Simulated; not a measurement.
## Where Li_i (void) puts its levels in the gap of BP (F-43m)

Aim: at which Fermi levels does Li_i (void) in BP (F-43m) change its charge? The model is a cell of 54 host atoms with 1 Li put in.

Method: place-levels on r2SCAN runs: charge-transition levels and formation energies with image-charge correction and potential alignment at the atomic sites; PAW set soft_1.

## (1) Starting point

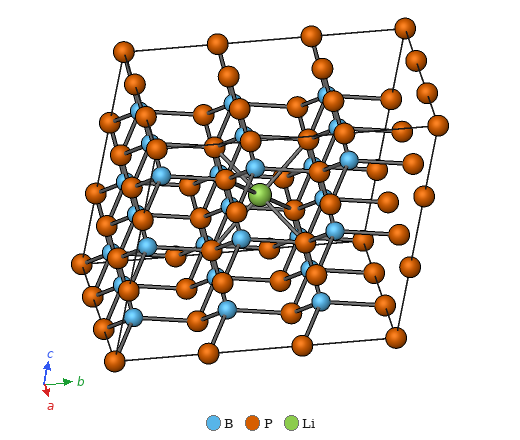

Start, viewed slightly off an axis; boron blue, phosphorus orange, lithium green. Bonds to atoms that aren't drawn are left out. Some periodic images of atoms are drawn too.

The cell holds 55 atoms: 27 B, 27 P and 1 Li. Cell: a = 9.623 Å, b = 9.623 Å, c = 9.623 Å, α = 60.0°, β = 60.0°, γ = 60.0°. It derives from BP (space group F-43m). Nearest the centre at fractional (0.750, 0.083, 0.750): Li55 at 0.00 Å, B41 at 1.96 Å, B5 at 1.96 Å, B37 at 1.96 Å, B47 at 1.96 Å, P52 at 2.27 Å, P36 at 2.27 Å, P54 at 2.27 Å.

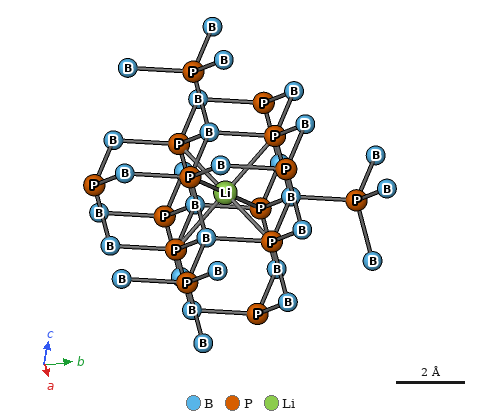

The atoms within 5 Å of the centre.

Coordinates:

```xyz
55
Lattice="0.0000 6.8046 6.8046 6.8046 0.0000 6.8046 6.8046 6.8046 0.0000" Properties=species:S:1:pos:R:3 pbc="T T T"
B     0.0000    0.0000    0.0000
P     3.4023    3.4023    3.4023
B     2.2682    2.2682    0.0000
P     5.6705    5.6705    3.4023
B     4.5364    4.5364    0.0000
P     7.9386    7.9386    3.4023
B     2.2682    0.0000    2.2682
P     5.6705    3.4023    5.6705
B     4.5364    2.2682    2.2682
P     7.9386    5.6705    5.6705
B     6.8046    4.5364    2.2682
P    10.2068    7.9386    5.6705
B     4.5364    0.0000    4.5364
P     7.9386    3.4023    7.9386
B     6.8046    2.2682    4.5364
P    10.2068    5.6705    7.9386
B     9.0727    4.5364    4.5364
P    12.4750    7.9386    7.9386
B     0.0000    2.2682    2.2682
P     3.4023    5.6705    5.6705
B     2.2682    4.5364    2.2682
P     5.6705    7.9386    5.6705
B     4.5364    6.8046    2.2682
P     7.9386   10.2068    5.6705
B     2.2682    2.2682    4.5364
P     5.6705    5.6705    7.9386
B     4.5364    4.5364    4.5364
P     7.9386    7.9386    7.9386
B     6.8046    6.8046    4.5364
P    10.2068   10.2068    7.9386
B     4.5364    2.2682    6.8046
P     7.9386    5.6705   10.2068
B     6.8046    4.5364    6.8046
P    10.2068    7.9386   10.2068
B     9.0727    6.8046    6.8046
P    12.4750   10.2068   10.2068
B     0.0000    4.5364    4.5364
P     3.4023    7.9386    7.9386
B     2.2682    6.8046    4.5364
P     5.6705   10.2068    7.9386
B     4.5364    9.0727    4.5364
P     7.9386   12.4750    7.9386
B     2.2682    4.5364    6.8046
P     5.6705    7.9386   10.2068
B     4.5364    6.8046    6.8046
P     7.9386   10.2068   10.2068
B     6.8046    9.0727    6.8046
P    10.2068   12.4750   10.2068
B     4.5364    4.5364    9.0727
P     7.9386    7.9386   12.4750
B     6.8046    6.8046    9.0727
P    10.2068   10.2068   12.4750
B     9.0727    9.0727    9.0727
P    12.4750   12.4750   12.4750
Li    5.6705   10.2068    5.6705
```

Known beforehand: the electronic dielectric constant, 9.31, and the static one, 9.42, computed on the host (DFPT, PBEsol, on the r2SCAN cell), and a cell off the functional's own equilibrium shifts the ionic part.

The cell's shortest repeat is 9.6 Å.

## (2) The runs of each charge state

A transition level is the Fermi level at which two charge states cost the same, so each charge needs its own total energy, at its own relaxed structure.

Each atom starts 0.05 Å or so off its site in a random direction: a symmetric start keeps its symmetry, and would miss off-centre moves and Jahn–Teller distortions. Forces are taken on a 2×2×2 shifted mesh. The cell holds 1 electron fewer than the neutral one, with a uniform background that keeps it neutral on the whole.

The sampling was tested on the host first: at the k-points planned (1x1x1 shifted 0.25 0.25 0.25) its energy lies 0.152 eV an atom from the dense-mesh value, so the final energies take a denser sampling.

One of the inputs; charge, spin and start change from state to state.

File qp1.relax/input.yaml:

```yaml
crystal:
  lattice:
    - [0.0, 2.26818541, 2.26818541]
    - [2.26818541, 0.0, 2.26818541]
    - [2.26818541, 2.26818541, 0.0]
  atoms:
    - { symbol: B, position: [0.0, 0.0, 0.0] }
    - { symbol: P, position: [0.75, 0.75, 0.75] }
  supercell: [3, 3, 3]
  defects: [{ interstitial: { symbol: Li, position: [0.75, 0.083333, 0.75] } }]
total_charge: 1
basis:
  ecutwfc: 500
  xc_grid: 2
hamiltonian:
  xc: r2scan
  pseudopotentials: { kind: paw, paw: { folder: soft_1 } }
kpoints:
  mp_grid: { grid: [2, 2, 2], shift: [0.5, 0.5, 0.5] }
scf:
  occupations: { method: fixed }
  max_iter: 100
output:
  forces: true
  charged_corrections: { epsilon: 9.31, static_epsilon: 9.42 }
relax:
  f_tol: 0.02
  max_steps: 80
  random_displacement: { amplitude: 0.05, seed: 1717 }
checkpoint:
  write: "../qp1.relax.run"
  compress: false
  write_wavefunctions: true
  write_every: 100000
```

On the command line:

```bash
$ dft run input.yaml --threads 4 --pin off --max-ram 7536MiB --backend cpu --events-out ev --progress --plain --runs-dir out
```

The run of this state that the levels use, under r2SCAN:

File qp1.point/input.yaml:

```yaml
crystal:
  checkpoint: "../qp1.relax.run"
  host: checkpoint
total_charge: 1
basis:
  ecutwfc: 500
  xc_grid: 2
hamiltonian:
  xc: r2scan
  pseudopotentials: { kind: paw, paw: { folder: soft_1 } }
kpoints:
  mp_grid: { grid: [2, 2, 2], shift: [0.5, 0.5, 0.5] }
scf:
  occupations: { method: fixed }
  max_iter: 100
output:
  forces: true
  eigenvalues: true
  charged_corrections:
    epsilon: 9.31
    static_epsilon: 9.42
    defect_position: [0.75, 0.083333, 0.75]
  eigenstates: { localisation: true }
  populations: true
  band_densities: [{ bands: [v1, v1] }, { bands: [c1, c1] }]
  write_density: true
  write_potential: true
  volumetric_format: npy
checkpoint:
  read: "../qp1.relax.run"
  write: "../qp1.point.run"
  compress: false
  write_wavefunctions: false
  write_every: 100000
```

Relaxations under r2SCAN at a 2×2×2 shifted mesh; times on 4 threads of Arm Neoverse V1, shared host:

```tsv
charge	moment (μB)	occupations	outcome	steps	largest displacement against the far atoms (Å)	time
0	1	fixed	converged	6	0.05	7.1 min
+1	0	fixed	converged	5	0.05	2.3 min
```

Single points under r2SCAN at a 2×2×2 shifted mesh; times on 4 threads of Arm Neoverse V1, shared host:

```tsv
charge	moment (μB)	occupations	outcome	time
0	1	fixed	converged	63 s
+1	0	fixed	converged	28 s
```

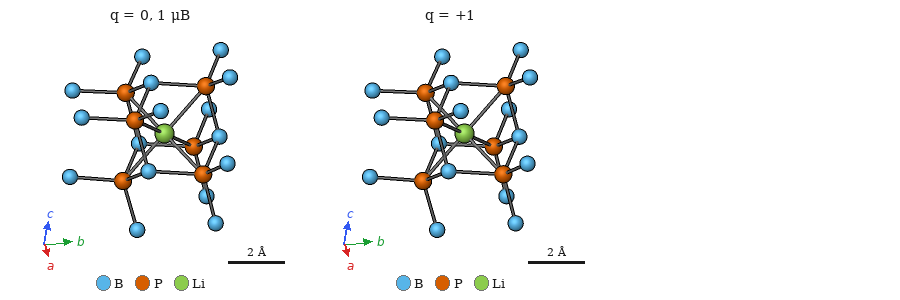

The structures near the centre after relaxation with r2SCAN, by charge.

Distances (Å) from Li55 to the nearest atoms after relaxation with r2SCAN:

```tsv
charge	moment (μB)	1.	2.	3.	4.	5.	6.
0	1	B 2.01	B 2.01	B 2.01	B 2.01	P 2.32	P 2.32
+1	0	B 2.01	B 2.01	B 2.01	B 2.01	P 2.32	P 2.32
```

## (3) place-levels, r2SCAN

A charged cell interacts with its images and the background, and its potential has another zero than the host's. place-levels removes the first by a point-charge model, screened by the static dielectric constant since the ions have relaxed around the charge, and the second by comparing potentials at atoms far from the defect.

The host is a run of the defect-free crystal in the same cutoffs, grids and k-points, so that basis and sampling errors cancel in part in the differences. The host is run in a cell of 2 atoms on a matching mesh. Its band edges are searched through the zone by a band path, so the gap is smaller than, or equal to, that on the mesh. Chemical potentials are energies per atom of Li (bcc), run with the same functional and cutoff.

File levels.point.yaml:

```yaml
host:
  run: host.point.run
states: [q0_M1.point.run, qp1.point.run]
geometry_from:
  q0_M1.point.run: q0_M1.relax.run
  qp1.point.run: qp1.relax.run
  host.point.run: host.relax.run
chemical_potentials:
  Li:
    energy: -205.132397
    dataset: <sha256 of the dataset>
epsilon: 9.31
static_epsilon: 9.42
vertical:
  - { from: qp1.point.run, to: qp1.point_neutral.run }
```

On the command line:

```bash
$ dft place-levels levels.point.yaml -- --threads 4 --pin off --max-ram 7536MiB
```

Numbers of over 12 decimals in the logs are rounded to 6 here.

The program printed:

```text
[... repeated set-up lines and file paths are left out, and long positions are rounded to six places ...]
(+1/0) 1.423 eV above the valence edge, in the conduction band
formation energy of charge +1: +0.584 eV with the Fermi level at the valence edge
formation energy of charge 0: +2.007 eV with the Fermi level at the valence edge
vertical +1 to 0: no energy, since no alignment is typed
  the change from vertical[0].from (qp1.point.run) to vertical[0].to (qp1.point_neutral.run): by its potential at epsilon 9.31 it stands at 0.725 0.066 0.714, with an rms radius of about 5.4 Å (3.1 3.1 3.2 Å across the planes of the cell's vectors); [...]
  edges by r2scan, gap 1.407 eV; the host is sampled to repeats of 19.25 Å
  the defect's cells are sampled to repeats of 19.25 Å, like sampling
  charge +1: -24964.3684 eV with its correction of +0.351 eV, at epsilon 9.42, aligned at sites: +0.0931 eV, mean over 24 atomic sites at or beyond 4.81 Å from the defect at [0.7500, 0.0833, 0.7500], with +0.000000 for the charge's moments and without [...]
  charge 0: +0.000 eV for its dipole among its images, +0.000 omitted
  of states[1] (qp1.point.run): it parts from the run at its places by a charge that spreads by about 3.2 Å along one vector (1.4 Å or more is wide), by its potential at epsilon 9.31, taken for that of held ions (one typed too small widens it), where the cell [...]
  of states[0] (q0_M1.point.run): stability_check_not_made
  of vertical[0].from (qp1.point.run): it parts from the run at its places by a charge that spreads by about 3.2 Å along one vector (1.4 Å or more is wide), by its potential at epsilon 9.31, taken for that of held ions (one typed too small widens it), where [...]
  of vertical[0].to (qp1.point_neutral.run): stability_check_not_made
```

The job ended after 0.22 s (4 threads of Arm Neoverse V1, shared host).

Levels between the charges placed, in eV above the valence top:

```tsv
	gap (eV)	(+1/0)
r2SCAN	1.41	1.42
```

Corrections by state:

```tsv
charge	moment (μB)	image terms and alignment (eV)	band filling (eV)	ε used	over the lowest of its charge, as the program ranks them, band filling apart (eV)
+1	0.0	0.351	-	9.42	0.000
0	1.0	0.000	-	-	0.000
```

The charged structures listed were also run neutral, and place-levels reads from each pair, by the potential or the spins, how wide the charge is by which they differ; that can be the carrier of either run.

```tsv
charge	rms radius (Å)	spread where it is widest against the cell (Å)	wide from (Å)	reading
+1	5.4	3.16	1.36	wide
```

The neutral runs of these pairs need not share the spin of the lowest neutral state, and very wide values only mean spread over the cell.

From the program's caveats on the states, each cut to its opening words:

- charge +1: it parts from the run at its places by a charge that spreads by about 3.2 Å along one vector (1.4 Å or more is wide), by its potential at epsilon 9.31, taken [...]
- charge 0 (1 μB): flagged: stability check not made

The host's formation energy from the elements is -0.484 eV per atom; it sets how far the chemical potentials can move.

Limit set by the element alone; other compounds of these elements are not counted. Chemical potentials from the elements' reference states: B 0.00 eV, P -0.97 eV, Li 0.00 eV. Formation energy by charge state (B-rich; gap 1.41 eV):

```tsv
charge	at valence top (eV)	at conduction bottom (eV)	correction included (eV)
+1	0.58	1.99	0.35
0	2.01	2.01	0.00
```

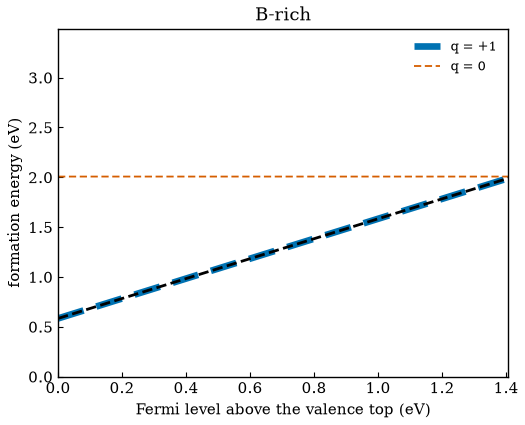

Formation energy against Fermi level; the thick line follows the lowest charge state.

Limit set by the element alone; other compounds of these elements are not counted. Chemical potentials from the elements' reference states: P 0.00 eV, B -0.97 eV, Li 0.00 eV. Formation energy by charge state (P-rich; gap 1.41 eV):

```tsv
charge	at valence top (eV)	at conduction bottom (eV)	correction included (eV)
+1	0.58	1.99	0.35
0	2.01	2.01	0.00
```

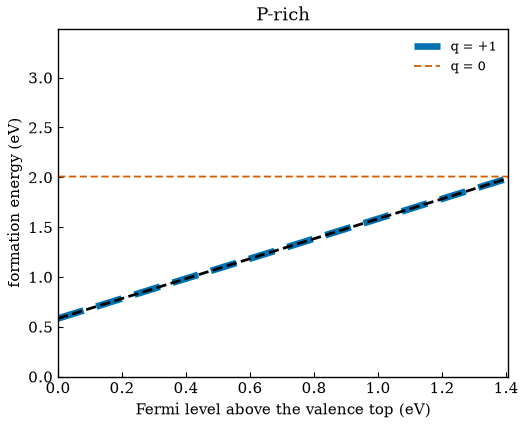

Formation energy against Fermi level; the thick line follows the lowest charge state.

## (4) Outcome

| Property | Result |
| --- | --- |
| gap of the host | 1.41 eV (r2SCAN) |
| level (plus 1/0) | 1.42 eV above the valence top, past the conduction bottom |
| lowest of the charges placed, just above the valence top (0.02 eV) | +1 |
| lowest of the charges placed, just below the conduction bottom (0.02 eV) | +1 |
| lowest formation energy at mid-gap of the charges run, B-rich | 1.29 eV |
| lowest formation energy at mid-gap of the charges run, P-rich | 1.29 eV |

What this shows: Of the charges placed (0 and +1), +1 is the lowest from 0.02 eV above the valence top to 0.02 eV below the conduction bottom, a gap of 1.41 eV. (+1/0) lies 0.02 eV from a band edge, less than the doubt on such levels. Charges above +1 and below 0 were not placed, so these runs say nothing of levels that involve them. States placed: +1 at 0 μB; 0 at 1 μB. Other spin states or structures, where not listed, weren't placed. Li is taken at its element; compounds, which aren't counted here, bound the chemical potentials and would shift these formation energies. Keep in mind: r2SCAN makes the gap too small and tends to spread out bound carriers.

[Logs are printed without paths, hosts, clocks, repeated set-up lines and the standing remarks that a program may print on its own settings, such as how far it seeks lower states.]

[Hosts, paths, dates, database ids (printed as entryN), source tags and the programs' standing remarks are cut or masked in the printed files.]

[Where a table of states has a column of steps, it counts the stored structures, which are thinned; the runs took as many ionic steps or more.]

[A defect's name tells the site on which it was built; relaxed atoms can leave that site.]

[For some hosts the program warned that the k-mesh of the response run may be too coarse for force constants and the static dielectric constant; such warnings are not shown here.]
